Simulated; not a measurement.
# Formation energy of O_i in MgO

An O interstitial, placed in a void with 8 neighbours (O_i) in MgO (Fm3̄m), in a supercell of 54 atoms, by r²SCAN. Formation energies are given under O-rich conditions. The solid line is the lowest formation energy, dotted lines continue each charge state, and the slope is the charge.

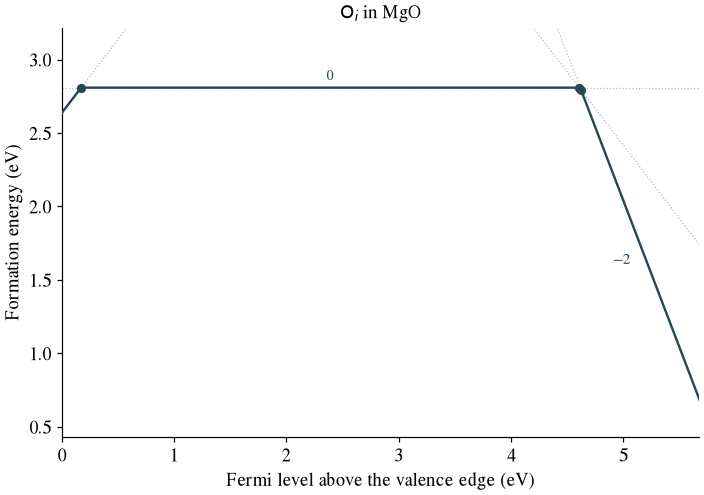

From the valence edge to the conduction edge the lowest charge state goes +1 → 0 → −1 → −2. The transition levels are ε(+1/0) = 0.17 eV, ε(0/−1) = 4.61 eV and ε(−1/−2) = 4.62 eV above the valence edge. ε(+1/0) lies so close to a band edge that a cell of 54 atoms can't tell it from a shallow level. The range of −1 is narrower than the shift that the finite-size corrections give these levels, so it is uncertain.

Charge states from +1 to −2 were run. Only this site was run; in some charge states another one may be lower. The corrections for finite cell size reach 0.93 eV. The gap is 5.68 eV in r²SCAN, as a rule still less than the measured one. Compounds other than the host aren't considered in these limits.

Values given without a source come from calculations.

Wall times in the study that this comes from, which may hold more runs than are used here, all on 4 threads of Arm Neoverse V1, shared host:

| run | level | formula | atoms | charge | k-mesh | cutoff | runs | wall time |
| --- | --- | --- | --- | --- | --- | --- | --- | --- |
| relaxation of atoms | r2SCAN | Mg27O28 | 55 | -2 to 0 | 1×1×1 | 500 eV | 2 | 90 s to 2.2 min each |
| relaxation of atoms | r2SCAN, spin-polarised | Mg27O28 | 55 | -2 to +1 | 1×1×1 | 500 eV | 4 | 4.5 to 7.6 min each |
| SCF and bands | r2SCAN | MgO | 2 | 0 | 3×3×3 to 6×6×6 | 500 eV | 2 | 0.97 to 1.1 s each |
| SCF, from a saved state | r2SCAN | Mg27O28 | 55 | -2 to 0 | 2×2×2 | 500 eV | 6 | 62 s to 1.8 min each |
| SCF and fields at the nuclei, from a saved state | r2SCAN, spin-polarised | Mg27O28 | 55 | -2 to +1 | 2×2×2 | 500 eV | 4 | 2.2 to 2.9 min each |
| place-levels (post-processing) | r2SCAN | Mg27O28 | 55 | 0 | – | – | 1 | 0.7 s |

Each time is that of one step. Some steps read the files of earlier runs, which need not all be listed here.
